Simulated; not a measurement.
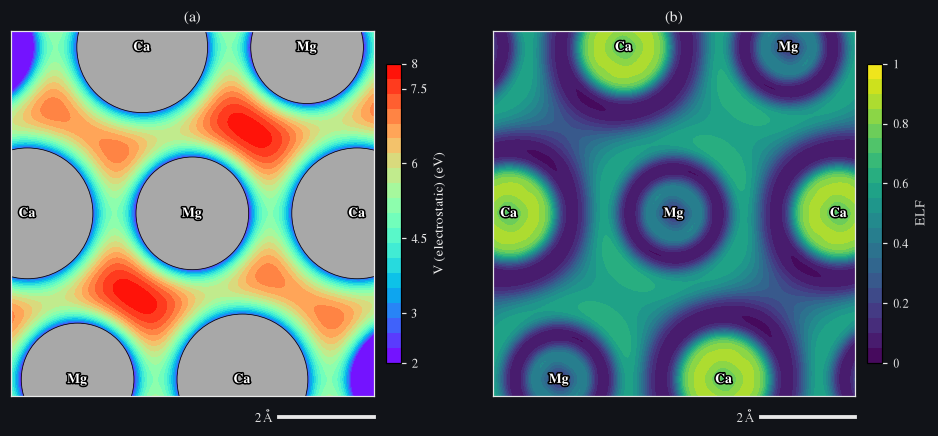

Figure. CaMg. (a) electrostatic potential (local pseudopotential plus Hartree) felt by an electron; (b) electron localisation function on the (111) plane of the conventional cell. Grey discs cover the atomic cores in the potential map.

Space group Cmmm; a structure from a database of computed crystals, not necessarily the ambient phase; changed on purpose from its base cell (engineering shear strain xy -0.0800, equal normal strain along x and y +0.1100); computed pressure about −4 GPa in this cell.

These are results of DFT LDA, scalar-relativistic, plane waves, PAW, not measurements.

In a PAW calculation such maps are meaningful between the atoms, not at the nuclei.

Input

```
crystal:
  lattice:
    - [4.2826815289, -0.1543308659, 0.0]
    - [-0.1543308659, 4.2826815289, 0.0]
    - [0.0, 0.0, 3.8582716477]
  atoms:
    - { symbol: Ca, position: [0.0, 0.0, 0.0] }
    - { symbol: Mg, position: [0.5, 0.5, 0.5] }
basis:
  ecutwfc: 520.0
kpoints:
  mp_grid: { grid: [12, 12, 12] }
hamiltonian:
  xc: lda
scf:
  occupations: { method: gaussian, width: 0.15 }
output:
  forces: true
  stress: true
  eigenvalues: true
  write_density: true
  write_potential: true
  elf: true
  volumetric_format: npy
```

Launched as:

```sh
dft run input.yaml --threads 1 --pin off --max-ram 2048MiB --backend cpu --events-out ev --progress --plain --runs-dir out
```

Below, planes, directions and counts refer to the conventional cell (a = 5.84 Å, b = 6.27 Å, c = 3.86 Å, α = 90.00°, β = 90.00°, γ = 90.00°).

Describe what can be read from this map.

Answer.
- Atoms in the plane: Ca and Mg.
- Ca–Mg (3.50 Å): the ELF is about 0.40 at the midpoint.
- Ca–Mg (3.68 Å): the ELF is about 0.40 at the midpoint.
- The features right at Ca lie inside the PAW spheres, where the map follows smoothed inner orbitals and isn't to be read closely.
- Outside the cores the potential energy rises away from the atoms and is highest about 2.1 Å from the nearest atoms; its zero is arbitrary.

Timing: the LDA single point behind this (2 atoms in its input) took 14 s (wall time) on one thread of Intel Xeon Platinum 8488C (Sapphire Rapids), with a peak memory of 0.62 GiB. The host was shared with other jobs. The program was a development build.
